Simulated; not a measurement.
# Charge state −2 of O_i (6-fold void) in Li3VO4 (Pmn2_1), part 2 of 2

One charge state (−2) of a self-interstitial in Li3VO4 (Pmn2_1), run in a cell of 64 host atoms with 1 O put in.

Plane-wave PAW DFT, PBEsol; relaxation and single points of a defect supercell at fixed charge in a uniform background.

So far: Starting point; Relaxing the atoms, PBEsol.

## Step 2: Relaxing the atoms, PBEsol (continued)

Level of this step: plane-wave PAW DFT, PBEsol; relaxation of all atoms of a defect supercell at fixed charge in a uniform background.

Step by step:

```csv
step,energy less that of the first step (eV),largest force component (eV/Å)
1,0.0000,3.9394
2,-2.9148,2.4344
3,-4.5401,1.3756
4,-5.1692,1.0978
5,-5.4508,0.5346
6,-5.5232,0.3725
7,-5.5773,0.2370
8,-5.5958,0.1015
9,-5.6039,0.0684
10,-5.6043,0.0139
11,-5.6043,0.0139
```

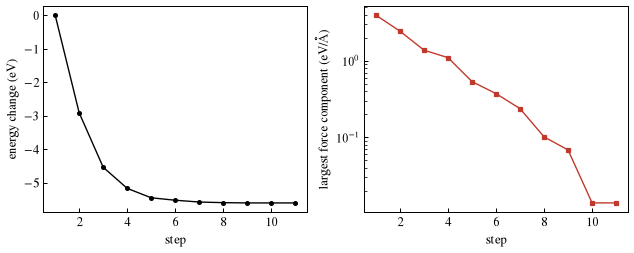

Energy and largest force along the relaxation.

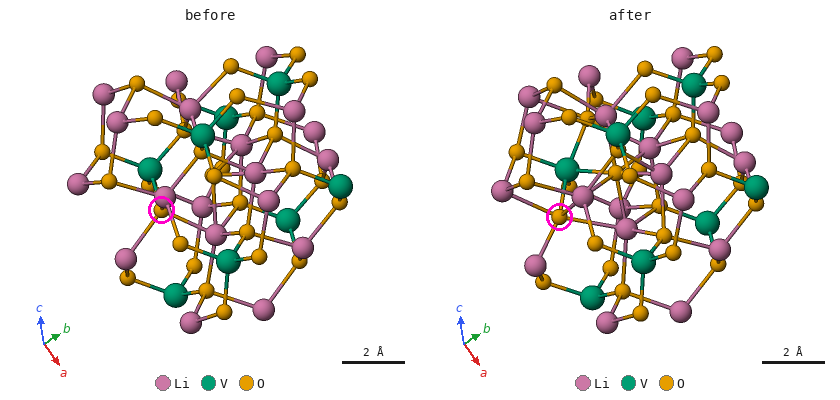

Before and after: the atoms that start within 5 Å of the centre. O42, which moves most, is ringed if it is among them.

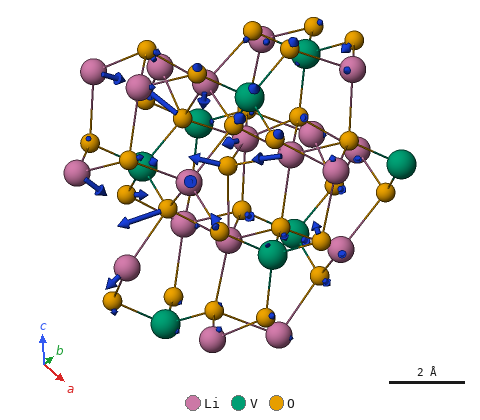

Displacements in the relaxation from the typed sites near the centre, exaggerated, the mean shift taken out; the longest in the cell stands for 0.60 Å.

The atoms that moved most (Å, from the sites as typed, ahead of the random displacement, the mean shift of all atoms taken out):

```csv
atom,dx,dy,dz,length
O42,-0.318,-0.228,-0.450,0.596
O33,0.319,-0.228,-0.449,0.596
Li23,0.000,-0.368,-0.212,0.425
O65,0.000,-0.140,-0.387,0.411
Li12,-0.070,-0.035,0.364,0.372
Li8,0.070,-0.034,0.363,0.371
Li5,-0.162,0.020,-0.225,0.278
Li9,0.162,0.020,-0.224,0.277
```

The largest force component ends at 0.0139 eV/Å, within the tolerance of 0.02 eV/Å. The energy fell by 5.60 eV, counted from the randomly displaced start.

Neighbours of O65 at the end:

```csv
atom,distance (Å)
Li23,1.911
Li9,1.917
Li5,1.917
V25,1.930
Li14,1.992
Li1,1.992
O42,2.327
O33,2.327
```

## Step 3: Single point on the relaxed structure

The relaxed structure is kept and the sampling changed to a 2×2×2 shifted mesh. This run also reports how far each state near the gap is spread.

The sampling is now a 2×2×2 shifted mesh.

File qm2.point/input.yaml:

```yaml
crystal:
  checkpoint: "../qm2.relax.run"
  host: checkpoint
total_charge: -2
basis:
  ecutwfc: 420
  xc_grid: 2
hamiltonian:
  xc: pbesol
kpoints:
  mp_grid: { grid: [2, 2, 2], shift: [0.5, 0.5, 0.5] }
scf:
  occupations: { method: fermi_dirac, width: 0.01 }
  max_iter: 60
output:
  forces: true
  eigenvalues: true
  charged_corrections:
    epsilon: [3.25, 3.13, 3.33]
    static_epsilon: [6.65, 6.29, 7.7]
    defect_position: [0.414178, 0.165194, 0.248984]
  eigenstates: { localisation: true }
  populations: true
checkpoint:
  read: "../qm2.relax.run"
  write: "../qm2.point.run"
  compress: false
  write_wavefunctions: false
  write_every: 100000
```

Launch:

```bash
$ dft run input.yaml --threads 4 --pin off --max-ram 7536MiB --backend cpu --events-out ev --progress --plain --runs-dir out
```

Numbers of over 12 decimals in the logs are rounded to 6 here.

The program printed:

```text
[...]
crystal.checkpoint: the structure is that of <dir>, a `relax` run, at its step 11: its result, under pbesol at a charge of -2 e; 65 atoms read, 0 with a starting moment; crystal.structure_sha256 for this input is
[...]
Crystal: 65 atoms, lattice volume = 670.475 Å³
Basis set: ecut = 420 eV, 13091 PW (Γ), exchange–correlation on 144×144×144 points (8 copies of the dense FFT grid, shifted against one another)
Bands: 253, of which v1, the nominal top of the filled ones, is band 188 counted from 1 (187 counted from 0)
Symmetry: 1 space group operations
[...]
k-points: 4 of 8 (time reversal used)
[...]
SCF iter   8: F=-46519.030766 eV  HF=-46519.030766 eV  |F-HF|=7.24e-9  |Δ(HF+E_count)|=   2.01e-8  Δρ=1.67e-6  dr2=2.15e-8  ethr=2.66e-11  ⟨swp⟩=3.0  Hψ=2404  notcnv=0
SCF 1 converged in 8 iterations: F = -46519.030766 eV  dr2 = 2.15e-8
[...]
SCF converged after 8 iterations
Free energy (F): -46519.030766 eV
[...]
Internal energy: -46519.030766 eV  (E = F + TS)
E sigma→0 (E₀):  -46519.030766 eV
Fermi energy:    6.206515 eV
[...]
--- Forces (eV/Å), atoms counted from 1 ---
  atom   1  Li     0.00892110     0.00305263    -0.00093535
  atom   2  Li     0.00332876     0.00140117    -0.00003293
  [... 2 atoms left out ...]
  atom   5  Li     0.00458298     0.00122933     0.00397069
  [... 3 atoms left out ...]
  atom   9  Li    -0.00521972     0.00128429     0.00361669
  [... 4 atoms left out ...]
  atom  14  Li    -0.00911470     0.00399795    -0.00127328
  [... 8 atoms left out ...]
  atom  23  Li     0.00026189    -0.00645484     0.00403187
  [... 1 atom left out ...]
  atom  25  V     -0.00136905    -0.00123232    -0.01952468
  [... 11 atoms left out ...]
  atom  37  O     -0.00008601     0.02147260    -0.00805088
  [... 9 atoms left out ...]
  atom  47  O      0.00111676     0.00160226     0.00099235
  [... 3 atoms left out ...]
  atom  51  O     -0.00119938     0.00072922     0.00092807
  [... 13 atoms left out ...]
  atom  65  O      0.00111089    -0.02938144    -0.00411352
  max |Σ_I F_I| component: 9.71e-6 eV/Å
[...]
F Makov-Payne    = n/a  (the rows are of the electrons' constant alone; dft place-levels tells what screens the charge)
[...]
--- Band table (eV) ---
[...]
[... further k-points left out ...]
--- Löwdin populations: 65 sites ---
  site symbol       q [e]
     0     Li      2.2735
     1     Li      2.2677
  [... 2 atoms left out ...]
     4     Li      2.2684
  [... 3 atoms left out ...]
     8     Li      2.2684
  [... 4 atoms left out ...]
    13     Li      2.2735
  [... 8 atoms left out ...]
    22     Li      2.2630
  [... 1 atom left out ...]
    24      V     11.7195
  [... 11 atoms left out ...]
    36      O      6.7843
  [... 9 atoms left out ...]
    46      O      6.7950
  [... 3 atoms left out ...]
    50      O      6.7950
  [... 13 atoms left out ...]
    64      O      7.0527
  spilling = 0.006432 (of n_electrons = 376.000000)
```

It took 41 s on 4 threads of Arm Neoverse V2, shared host; peak memory 3.3 GiB; 2.6 min of CPU time.

In the SCF lines HF is the Harris–Foulkes energy and dr2 the Hartree energy of the density residual, in eV; the loop may stop once dr2 is under the threshold and the program's other checks hold. Hψ counts applications of the Hamiltonian.

Under PBEsol at a 2×2×2 shifted mesh the largest force component on this structure is 0.04 eV/Å.

States next to the filling edge at the first k-point, on the run's own zero (eigenstates.tsv). The participation number counts the atoms that a state is spread over, of 65; bands count from 0.

```csv
spin,band,energy (eV),occupation,participation,largest share on,share
both,182,3.463,2.00,7.4,O40,0.27
both,183,3.769,2.00,4.4,O33,0.33
both,184,3.838,2.00,6.5,O40,0.29
both,185,4.278,2.00,4.3,O65,0.44
both,186,4.346,2.00,5.8,O65,0.25
both,187,5.215,2.00,3.7,O65,0.47
both,188,7.217,0.00,5.1,V26,0.41
both,189,7.231,0.00,4.2,V26,0.46
both,190,7.273,0.00,8.6,V29,0.22
both,191,7.298,0.00,7.0,V30,0.25
both,192,7.299,0.00,7.1,V29,0.25
```

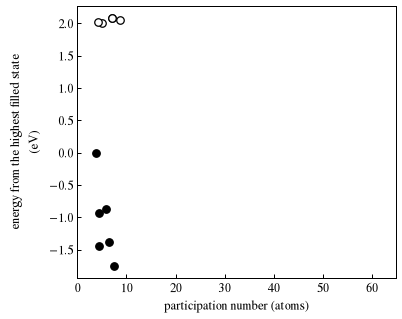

States next to the filling edge at the first k-point: energy against spread. Filled marks are occupied, open marks empty.

Under PBEsol at the first k-point of a 2×2×2 shifted mesh, the highest filled state is spread over 4 of 65 atoms, and the lowest empty one, 2.00 eV above it, is spread over 5 of 65 atoms.

Löwdin populations of the atoms near the centre, and their excess over far atoms of the same element, which can also hold differences between inequivalent host sites (the log counts sites from 0):

```csv
atom,distance from the centre (Å),electrons,excess
O65,0.41,7.053,0.221
Li23,1.60,2.263,-0.004
Li9,1.80,2.268,0.001
Li5,1.80,2.268,0.001
Li14,2.18,2.274,0.007
Li1,2.18,2.274,0.007
V25,2.29,11.719,0.016
O51,2.48,6.795,-0.037
```

From the caveats of place-levels on the PBEsol run of this state at a 2×2×2 shifted mesh, each cut to its opening words:

- charge −2: it parts from the run at its places by a charge that spreads by about 2.1 Å along one vector (1.3 Å or more is wide), by its potential at epsilon [3.25, 3.13, [...]
- charge −2: its alignment with the host at atomic sites is doubtful: the mean over the far sites moves by -0.1157 eV from their farther parts to their nearer, more than [...]
- charge −2: the far atoms show a dipole or second moment of the defect's charge, for which the correction takes or leaves out 0.22 eV: further moments aren't read, and the [...]
- charge −2: its displacements don't fall off away from the defect: farther atoms stand 0.1 Å off the host's places

## Step 4: Outcome

| Item | Value |
| --- | --- |
| charge | −2 |
| total moment | none, the run has no spin polarisation |
| energy gained in the first finished relaxation of this state as set up | 5.60 eV, from the start as set up |
| largest displacement from the places given at the start | 0.60 Å |
| neighbours of O65 | Li 1.91, Li 1.92, Li 1.92, V 1.93, Li 1.99, Li 1.99 Å |
| highest filled state at the first k-point | spread over 4 of 65 atoms |
| lowest empty state at the first k-point | 2.00 eV above it, spread over 5 of 65 atoms |

In words: At charge −2 the cell relaxes by 5.60 eV from its start (a figure that depends in part on that start) in its first finished relaxation; after the last one (PBEsol) atoms stand up to 0.60 Å from the places given at the start; at the first k-point the highest filled state is spread over 4 of 65 atoms and the lowest empty one lies 2.00 eV above it. place-levels (PBEsol) holds charge −2 at 0 μB (lowest) and 2 μB (1.80 eV over the lowest), and puts (−1/−2) at 2.85 eV (no change of the lowest state) above the valence top, with a gap of 4.05 eV. The energy fell by 5.604 eV from the randomly displaced start; against the sites as typed, O42 ends farthest off, by 0.60 Å, once the mean shift is taken out. Against a neutral run at the same places, place-levels reads the difference in charge as wide (2.12 Å where it is widest against the cell, wide from 1.26 Å); the carrier so read can be that of either run. What this leaves open: PBEsol makes the gap too small and tends to spread out bound carriers.

[Logs are printed without paths, hosts, clocks, repeated set-up lines and the standing remarks that a program may print on its own settings, such as how far it seeks lower states.]

[Hosts, paths, dates, database ids (printed as entryN), source tags and the programs' standing remarks are cut or masked in the printed files.]

[A defect's name tells the site on which it was built; relaxed atoms can leave that site.]

[For some hosts the program warned that the k-mesh of the response run may be too coarse for force constants and the static dielectric constant; such warnings are not shown here.]
